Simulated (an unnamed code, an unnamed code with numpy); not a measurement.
# Band extrema and thermoelectric coefficients of MgO (Periclase), part 2 of 2

How do electrons and holes move in MgO (Periclase)? Find the band edges, their curvature and the transport coefficients against doping.

unnamed code; DFT PBEsol, scalar-relativistic, plane waves, PAW.

So far, gap on the ground-state mesh (eV): step 2 (a first look on a coarse mesh) 4.60; step 3 (relaxing cell and atoms, k-mesh 10×10×10, smearing width 0.02 eV) 4.62. The relaxed cell has a = 4.214 Å (conventional setting).

The database entry behind the starting cell differs from later determinations by our own check (about 0.1 % long), so it need not match the best structure at ambient conditions.

### Step 6. Curvature at the band edges

The curvature is taken from levels at small steps around each extremum, in 13 directions and at two step lengths.

input.yaml

```yaml
crystal:
  lattice:
    - [0.0, 2.1070990696, 2.1070990696]
    - [2.1070990696, 0.0, 2.1070990696]
    - [2.1070990696, 2.1070990696, 0.0]
  atoms:
    - { symbol: Mg, position: [0.0, 0.0, 0.0] }
    - { symbol: O, position: [0.5, 0.5, 0.5] }
kpoints:
  mp_grid: { grid: [10, 10, 10] }
hamiltonian:
  xc: pbesol
scf:
  occupations: { method: gaussian, width: 0.01 }
  n_extra_bands: 8
output:
  eigenvalues: true
  eigenstates:
    kpoints:
      - [0.0, 0.0, 0.0]
      - [0.0, 0.002682842, 0.002682842]
      - [0.002682842, 0.0, 0.002682842]
      - [0.002682842, 0.002682842, 0.0]
      - [0.001897056, 0.001897056, 0.003794111]
      - [-0.001897056, 0.001897056, 0.0]
      - [0.001897056, 0.003794111, 0.001897056]
      - [-0.001897056, 0.0, 0.001897056]
      [... 98 more points cut here ...]
checkpoint:
  read: start.run
  write: ck
  compress: false
  write_wavefunctions: false
  write_every: 100000
```

Started as:

```console
$ dft run input.yaml --threads 16 --pin off --max-ram 61440MiB --backend cuda --events-out ev --progress --plain --runs-dir out
```

Numbers of over 12 decimals in the logs are rounded to 6 here.

The program printed:

```text
[...]
GPU FFT provider: cuFFT
GPU libraries: cuBLAS 13.8.1, cuFFT 12.4.0, cuSOLVER 12.3.2
[...]
Crystal: 2 atoms, lattice volume = 18.710 Å³
Basis set: ecut = 420 eV, 339 PW (Γ)
Bands: 16, of which v1, the nominal top of the filled ones, is band 8 counted from 1 (7 counted from 0)
Symmetry: 48 space group operations
[...]
k-points: 47 of 1000
[...]
GPU buffer pool allocated for 8000 grid points (all kernels)
[...]
SCF iter   6: F=-2475.871428 eV  HF=-2475.871428 eV  |F-HF|=0.00e0  |Δ(HF+E_count)|=    0.00e0  Δρ=6.02e-10  dr2=4.96e-17  ethr=1.00e-12  ⟨swp⟩=1.0  Hψ=1692  notcnv=0
SCF 1 converged in 6 iterations: F = -2475.871428 eV  dr2 = 4.96e-17
[...]
SCF converged after 6 iterations
Free energy (F): -2475.871428 eV
[...]
Internal energy: -2475.871428 eV  (E = F + TS)
E sigma→0 (E₀):  -2475.871428 eV
Fermi energy:    10.304418 eV
[...]
--- Band table (eV; the first three rows and the last of 47) ---
  k-point 0: bands = [... 4 lower, -9.1920, 7.9947, 7.9947, 7.9947, 12.6141, 23.6610, 23.6610, 23.6610, ... 4 higher]
  k-point 1: bands = [... 4 lower, -9.0811, 7.3324, 7.9268, 7.9268, 13.2484, 22.3834, 23.8991, 23.8991, ... 4 higher]
  k-point 2: bands = [... 4 lower, -8.7764, 5.9982, 7.7546, 7.7546, 14.4420, 20.8657, 24.3796, 24.3796, ... 4 higher]
  k-point 46: bands = [... 4 lower, -7.5640, 4.6332, 5.4454, 6.2466, 18.8466, 19.7264, 20.0344, 23.7850, ... 4 higher]
```

Elapsed: 1.4 s, on 1 × NVIDIA GB200 with 16 threads of Arm Neoverse V2, shared host; peak memory 0.97 GiB.

Numbers from this step:

| Quantity | Value |
| --- | --- |
| gap | 4.619 eV |
| least direct gap at the extrema | 4.619 eV |

Principal masses from central differences at 0.008 and 0.03 1/Å; none where several bands meet, where no mass tensor could be fitted or where the gap at the point is too small for a parabola. Band extrema:

| band | point | k1 | k2 | k3 | valleys in the zone | degeneracy | E - E_VBM (eV) | direct gap there (eV) | m1 (m_e) | m2 (m_e) | m3 (m_e) | DOS mass of one valley (m_e) | conductivity mass (m_e) | non-parabolicity (1/eV) |
| --- | --- | --- | --- | --- | --- | --- | --- | --- | --- | --- | --- | --- | --- | --- |
| conduction | (0,0,0) | 0 | 0 | 0 | 1 | 1 | 4.619 | 4.619 | 0.341 | 0.341 | 0.341 | 0.341 | 0.341 | - |
| valence | (0,0,0) | 0 | 0 | 0 | 1 | 3 | 0 | 4.619 | - | - | - | - | - | - |

Cartesian directions of the cell. Directional masses, by row:

| band | point | branch from the edge | offset from the edge (eV) | m along 100 (m_e) | m along 010 (m_e) | m along 001 (m_e) | m along 110 (m_e) | m along 101 (m_e) | m along 011 (m_e) | m along 111 (m_e) |
| --- | --- | --- | --- | --- | --- | --- | --- | --- | --- | --- |
| conduction | (0,0,0) | 1 | 0 | 0.341 | 0.341 | 0.341 | 0.341 | 0.341 | 0.341 | 0.341 |
| valence | (0,0,0) | 1 | 0 | 2.08 | 2.08 | 2.08 | 5.65 | 5.65 | 5.65 | 3.6 |
| valence | (0,0,0) | 2 | 0 | 2.08 | 2.08 | 2.08 | 2.08 | 2.08 | 2.08 | 3.6 |
| valence | (0,0,0) | 3 | 0 | 0.381 | 0.381 | 0.381 | 0.342 | 0.342 | 0.342 | 0.33 |

The refined gap is 4.619 eV, within a few meV of the value on the ground-state mesh. The valence top is threefold here, which spin–orbit coupling would split.

### Step 7. Transport from the interpolated bands

The bands are interpolated by star functions and summed on a fine mesh. With rigid bands and one relaxation time τ, the Seebeck coefficient is free of τ and the conductivities scale with it.

This step: DFT PBEsol, scalar-relativistic, plane waves, PAW (unnamed code with numpy post-processing).

Numbers from this step:

```
hole density-of-states mass at 300 K     : 5.1 m_e, all valleys
electron density-of-states mass at 300 K : 0.347 m_e, all valleys; rough where light
gap used                                 : 4.619 eV
```

Rigid bands, constant relaxation time; rows that the mesh does not resolve are left out; x, y and z agree. Transport, by row, the first 40 of 46 rows:

| T (K) | doping (cm^-3, + holes) | mu - E_VBM (eV) | S x (uV/K) | sigma/tau x (1/(Ω m s)) | kappa_e/tau x (W/(m K s)) | S² sigma/tau x (W/(m K² s)) | R_H, B along z (cm³/C) | Lorenz number (1e-8 V²/K²) | conductivity mass (m_e) | minority/majority carriers | mean S with tau ~ 1/DOS (uV/K) |
| --- | --- | --- | --- | --- | --- | --- | --- | --- | --- | --- | --- |
| 300 | -1.00e21 | 5.493 | -11.8 | 5.64e19 | 4.15e14 | 7.80e9 | -0.00624 | 2.45 | 0.5 | 1.50e-93 | -3.9 |
| 300 | -3.00e20 | 5.051 | -24.7 | 2.03e19 | 1.47e14 | 1.24e10 | -0.0208 | 2.42 | 0.417 | 1.40e-85 | -6.8 |
| 300 | -1.00e20 | 4.835 | -49.3 | 7.45e18 | 5.21e13 | 1.81e10 | -0.0624 | 2.33 | 0.378 | 1.70e-81 | -31 |
| 300 | -3.00e19 | 4.713 | -99.8 | 2.34e18 | 1.51e13 | 2.33e10 | -0.208 | 2.14 | 0.361 | 6.40e-79 | -70.8 |
| 300 | -3.00e18 | 4.611 | -265.6 | 2.41e17 | 1.36e12 | 1.70e10 | -2.07 | 1.88 | 0.351 | 3.40e-76 | -221.3 |
| 300 | -1.00e18 | 4.579 | -357.4 | 8.04e16 | 4.46e11 | 1.03e10 | -6.22 | 1.85 | 0.351 | 3.50e-75 | -311.7 |
| 300 | -1.00e17 | 4.518 | -554.5 | 8.05e15 | 4.43e10 | 2.47e9 | -62.1 | 1.83 | 0.35 | 3.70e-73 | -508.2 |
| 300 | 1.00e17 | 0.206 | 907.6 | 1.24e15 | 6.92e9 | 1.03e9 | 82.7 | 1.85 | 2.26 | 3.70e-73 | 859.7 |
| 300 | 1.00e18 | 0.1464 | 709.2 | 1.24e16 | 6.92e10 | 6.26e9 | 8.27 | 1.85 | 2.26 | 3.70e-75 | 661.3 |
| 300 | 3.00e18 | 0.118 | 614.6 | 3.73e16 | 2.08e11 | 1.41e10 | 2.76 | 1.85 | 2.26 | 4.10e-76 | 566.8 |
| 300 | 1.00e19 | 0.0866 | 511 | 1.24e17 | 6.93e11 | 3.25e10 | 0.827 | 1.86 | 2.26 | 3.70e-77 | 463.4 |
| 300 | 3.00e19 | 0.0576 | 416.9 | 3.74e17 | 2.08e12 | 6.49e10 | 0.275 | 1.86 | 2.26 | 4.00e-78 | 369.7 |
| 300 | 1.00e20 | 0.0244 | 314.8 | 1.25e18 | 7.01e12 | 1.24e11 | 0.082 | 1.87 | 2.26 | 3.30e-79 | 269.2 |
| 300 | 3.00e20 | -0.0099 | 224.6 | 3.75e18 | 2.16e13 | 1.89e11 | 0.027 | 1.92 | 2.25 | 2.90e-80 | 182.7 |
| 300 | 1.00e21 | -0.0608 | 135.1 | 1.25e19 | 7.70e13 | 2.28e11 | 0.0079 | 2.05 | 2.25 | 1.20e-81 | 100.4 |
| 600 | -1.00e21 | 5.489 | -24.3 | 5.64e19 | 8.16e14 | 3.32e10 | -0.00624 | 2.41 | 0.5 | 6.60e-47 | -7.9 |
| 600 | -3.00e20 | 5.045 | -49.1 | 2.02e19 | 2.82e14 | 4.86e10 | -0.0208 | 2.33 | 0.419 | 1.20e-42 | -20.9 |
| 600 | -1.00e20 | 4.825 | -93.1 | 7.34e18 | 9.51e13 | 6.36e10 | -0.0625 | 2.16 | 0.384 | 2.50e-40 | -61.5 |
| 600 | -3.00e19 | 4.691 | -168.5 | 2.29e18 | 2.72e13 | 6.50e10 | -0.208 | 1.98 | 0.369 | 1.10e-38 | -128.8 |
| 600 | -1.00e19 | 4.611 | -253.2 | 7.74e17 | 8.77e12 | 4.96e10 | -0.625 | 1.89 | 0.364 | 1.60e-37 | -208.9 |
| 600 | -3.00e18 | 4.54 | -353.2 | 2.34e17 | 2.59e12 | 2.91e10 | -2.08 | 1.85 | 0.362 | 2.10e-36 | -306.9 |
| 600 | -1.00e18 | 4.481 | -446.8 | 7.79e16 | 8.60e11 | 1.56e10 | -6.24 | 1.84 | 0.362 | 1.90e-35 | -399.8 |
| 600 | -1.00e17 | 4.361 | -644.7 | 7.80e15 | 8.58e10 | 3.24e9 | -62.4 | 1.83 | 0.361 | 2.00e-33 | -597.5 |
| 600 | 1.00e17 | 0.4678 | 998 | 1.23e15 | 1.39e10 | 1.23e9 | 78 | 1.88 | 2.28 | 2.00e-33 | 948.6 |
| 600 | 1.00e18 | 0.3487 | 799.6 | 1.23e16 | 1.39e11 | 7.89e9 | 7.8 | 1.88 | 2.28 | 2.00e-35 | 750.2 |
| 600 | 3.00e18 | 0.2919 | 705 | 3.70e16 | 4.17e11 | 1.84e10 | 2.6 | 1.88 | 2.28 | 2.20e-36 | 655.5 |
| 600 | 1.00e19 | 0.2295 | 601.3 | 1.23e17 | 1.39e12 | 4.46e10 | 0.78 | 1.88 | 2.28 | 2.00e-37 | 551.9 |
| 600 | 3.00e19 | 0.1723 | 506.8 | 3.70e17 | 4.18e12 | 9.51e10 | 0.26 | 1.88 | 2.28 | 2.20e-38 | 457.5 |
| 600 | 1.00e20 | 0.1086 | 403.7 | 1.23e18 | 1.40e13 | 2.01e11 | 0.0778 | 1.89 | 2.28 | 1.90e-39 | 354.7 |
| 600 | 3.00e20 | 0.0477 | 310.8 | 3.70e18 | 4.23e13 | 3.57e11 | 0.0258 | 1.91 | 2.29 | 2.00e-40 | 262.8 |
| 600 | 1.00e21 | -0.0286 | 213.2 | 1.23e19 | 1.45e14 | 5.58e11 | 0.00764 | 1.97 | 2.3 | 1.30e-41 | 167.7 |
| 900 | -3.00e20 | 5.035 | -72.4 | 1.99e19 | 4.02e14 | 1.05e11 | -0.0209 | 2.24 | 0.424 | 3.40e-28 | -36.3 |
| 900 | -1.00e20 | 4.806 | -129.9 | 7.19e18 | 1.33e14 | 1.21e11 | -0.0626 | 2.05 | 0.392 | 2.00e-26 | -89.2 |
| 900 | -3.00e19 | 4.653 | -215.8 | 2.23e18 | 3.84e13 | 1.04e11 | -0.209 | 1.91 | 0.379 | 4.70e-25 | -170.5 |
| 900 | -1.00e19 | 4.549 | -304.7 | 7.52e17 | 1.26e13 | 6.99e10 | -0.626 | 1.86 | 0.375 | 5.40e-24 | -257 |
| 900 | -3.00e18 | 4.449 | -406.3 | 2.27e17 | 3.75e12 | 3.74e10 | -2.09 | 1.84 | 0.373 | 6.50e-23 | -357.7 |
| 900 | -1.00e18 | 4.362 | -500.4 | 7.56e16 | 1.25e12 | 1.89e10 | -6.26 | 1.83 | 0.373 | 6.00e-22 | -451.4 |
| 900 | -1.00e17 | 4.183 | -698.5 | 7.57e15 | 1.25e11 | 3.69e9 | -62.6 | 1.83 | 0.372 | 6.10e-20 | -649.4 |
| 900 | 1.00e17 | 0.7516 | 1054 | 1.21e15 | 2.07e10 | 1.34e9 | 74.7 | 1.9 | 2.33 | 6.10e-20 | 999.6 |
| 900 | 1.00e18 | 0.573 | 855.4 | 1.21e16 | 2.07e11 | 8.85e9 | 7.47 | 1.9 | 2.33 | 6.10e-22 | 801.2 |

Mean of the diagonal. Table of Seebeck coefficient by p-type doping:

| p-type doping (cm^-3) | 300 K (μV/K) | 600 K (μV/K) | 900 K (μV/K) |
| --- | --- | --- | --- |
| 1.0e17 | 908 | 998 | 1054 |
| 1.0e18 | 709 | 800 | 855 |
| 3.0e18 | 615 | 705 | 761 |
| 1.0e19 | 511 | 601 | 657 |
| 3.0e19 | 417 | 507 | 562 |
| 1.0e20 | 315 | 404 | 459 |
| 3.0e20 | 225 | 311 | 366 |
| 1.0e21 | 135 | 213 | 266 |

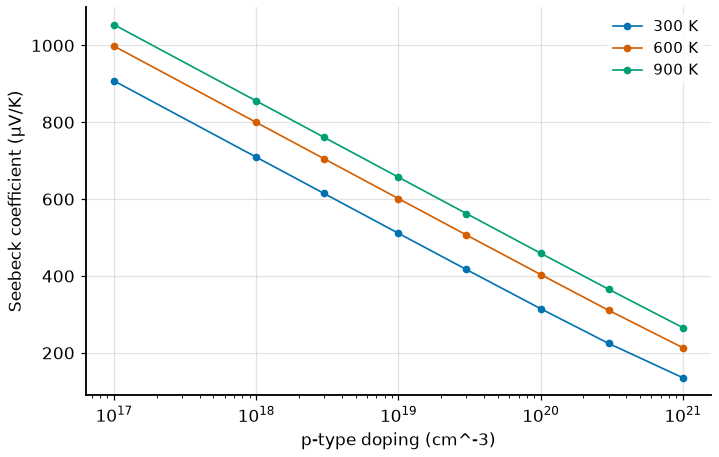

Seebeck coefficient against p-type doping.

The density of states by energy, zero at the valence-band maximum; read off at these points:

| energy (eV) | density of states (states/eV/cell) |
| --- | --- |
| -1.50 | 1.62 |
| -1.00 | 2.67 |
| -0.70 | 2.93 |
| -0.50 | 1.60 |
| 0.00 | 0.095 |
| 0.50 | 0 |
| 1.00 | 0 |
| 1.50 | 0 |
| 2.00 | 0 |
| 2.50 | 0 |
| 3.00 | 0 |
| 3.50 | 0 |
| 4.00 | 0 |
| 4.50 | 0 |
| 5.00 | 0.0195 |
| 5.50 | 0.038 |
| 6.00 | 0.0655 |

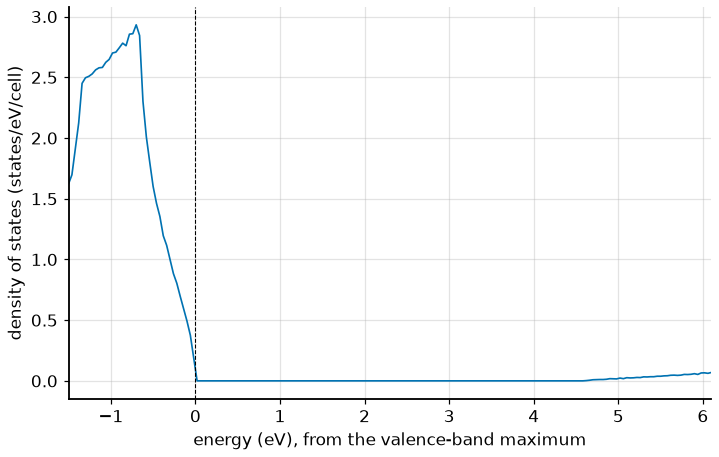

Density of states, plotted against energy.

Settings: bands on 20×20×20 points, 1607 star functions (5 a point), sums on 120×120×120; no shift of the gap.

The thermal density-of-states mass of electrons, 0.35 mₑ, agrees with 0.34 mₑ from the curvature and the valley count.

### Step 8. Summary of results

```json
{
 "gap": "4.619 eV, direct",
 "valence-band maximum": "k = (0, 0, 0)",
 "conduction-band minimum": "k = (0, 0, 0)",
 "electron masses (mₑ)": "0.341, 0.341, 0.341",
 "hole masses along [100], from the top branch down (mₑ)": "2.08, 2.08, 0.381",
 "hole masses along [111], from the top branch down (mₑ)": "3.6, 3.6, 0.33",
 "Seebeck coefficient at 300 K, p-type 1e19 cm⁻³ (x, y, z)": "511, 511, 511 µV/K"
}
```

In words: MgO (Periclase) has a direct gap of 4.62 eV at this level, from k = (0, 0, 0) to k = (0, 0, 0), with conductivity masses of 0.34 mₑ (from the curvature) for electrons and 2.3 mₑ (thermal average) for holes. The conduction valley is nearly isotropic. The valence top is 3-fold degenerate, so holes have several branches whose masses depend on direction. At 1e20 cm⁻³ and 300 K the power factor over τ is larger for holes, by a factor of 6.9; equal relaxation times are assumed, which favours heavy bands. Between 1e17 and 1e18 cm⁻³ the Seebeck coefficient of holes falls by 198 µV/K, the (k/e) ln 10 = 198 µV/K a decade of a non-degenerate gas. Semilocal functionals usually give gaps that are too small, and light masses that are too light along with them. Without spin–orbit coupling the valence top is threefold; the coupling would split off one band and change the heavy-hole masses. Heavy hole masses rest on level differences of a few meV, which the changing plane-wave count disturbs at this cutoff; they can be off by a quarter.

Computed beside measured:

| quantity | measured | PBEsol |
| --- | --- | --- |
| band gap (least gap) (eV) | 7.83 | 4.62 (-3.21 eV) |

Measured values from arxiv:0908.1581 (2009).

**Verdict.** The band gap is off by -3.21 eV: a clear miss. Local and semilocal functionals usually give gaps below the measured ones. Zero-point and thermal motion shift the measured gap.

[Launcher and loader lines and one remark on files are left out of these logs.]

[Logs are printed without paths, hosts, clocks, repeated set-up lines and the standing remarks that a program may print on its own settings, such as how far it seeks lower states.]

[Hosts, paths, dates, database ids (printed as entryN), source tags and the programs' standing remarks are cut or masked in the printed files.]
